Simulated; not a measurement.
HF: single-point calculation

- system: HF
- method: RKS B97M-V/def2-TZVPP

The geometry comes from this level: PBE0-D4/def2-TZVP.

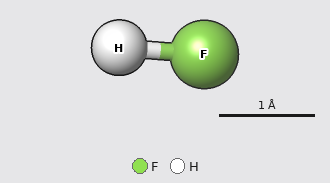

Fig. 1: The input geometry (ball-and-stick view, seen at a tilt). Bond lengths as drawn: F–H 0.92 Å.

Input:
```yaml
crystal:
  periodic: [false, false, false]
  atoms:
    - {symbol: F, position_ang: [0.513222, -2.613558, 0.961626]}
    - {symbol: H, position_ang: [0.578566, -1.804236, 0.528929]}
basis:
  gaussian: {orbitals: def2-TZVPP}
hamiltonian: {xc: {name: B97M-V}}
```

Machine: 4 threads of Arm Neoverse V2, 23 GiB of memory available, shared host.

Launch command:
```bash
dft run in.yaml --threads 4 --pin off --events-out ev --progress --plain --max-ram 9574MiB
```

Output:
```
Functional definition: B97M-V
  name "B97M-V"
  cite "Mardirossian & Head-Gordon, J. Chem. Phys. 142, 074111 (2015) doi:10.1063/1.4907719"
  cite "Becke, J. Chem. Phys. 107, 8554 (1997) doi:10.1063/1.475007"
  cite "Vydrov & Van Voorhis, J. Chem. Phys. 133, 244103 (2010) doi:10.1063/1.3521275"
  # Of w^i u^j: cxij and so on, Table III.
  parameter cx00 = 1.000
  parameter cx01 = 1.308
  parameter cx02 = 1.901
  parameter cx10 = 0.416
  parameter cx11 = 3.070
  parameter css00 = 1.000
  parameter css02 = -1.855
  parameter css10 = -5.668
  parameter css32 = -20.497
  parameter css42 = -20.364
  parameter cos00 = 1.000
  parameter cos01 = 1.573
  parameter cos03 = -6.298
  parameter cos10 = 2.535
  parameter cos32 = -6.427
  parameter b = 6.0
  parameter c = 0.01
  gx(w, u) = cx00 + cx01*u + cx02*u^2 + (cx10 + cx11*u)*w
  gss(w, u) = css00 + css02*u^2 + css10*w + (css32*w^3 + css42*w^4)*u^2
  gos(w, u) = cos00 + cos01*u + cos03*u^3 + cos10*w + cos32*w^3*u^2
  exchange = spin_sum(e_x_unif_s*gx(b97_w, b97_u_x))
  correlation = spin_sum(e_c_pw_mod_same_spin*gss(b97_w, b97_u_same))
      + integral(e_c_pw_mod_opposite_spin*gos(b97_w_opposite, b97_u_opposite)) + vv10(b, c)
215 factors; their error is unknown
mean field evaluation 1: about -2731.8925 eV, gradient 3.3e1 eV
mean field evaluation 2: about -2729.6839 eV, gradient 5.2e1 eV
mean field evaluation 4: about -2733.3889 eV, gradient 2.6e-1 eV
mean field evaluation 8: about -2733.3884 eV, gradient 8.8e-4 eV
mean field -2733.38837280 eV, -100.4501699433 hartree, gradient 2.3e-5 eV, S^2 0.000000; 0 other end points of the search recorded, 0 dependent functions left out
reference -2733.38839052 eV, -100.4501705943 hartree; 5, 5 occupied and 40, 40 virtual orbitals, 215 factors
Total energy: -2733.38839052 eV, -100.4501705943 hartree
```

Summary:

| quantity | value |
| --- | --- |
| outcome | converged |
| total energy | −2733.3884 eV |
| SCF solution under orbital rotations | stable |
| peak memory | 0.42 GiB |

The B97M-V/def2-TZVPP run behind this (2 atoms in its input) took 0.3 s of wall time on 4 threads of Arm Neoverse V2. The machine was shared, so the time is rough. The program was a development build.
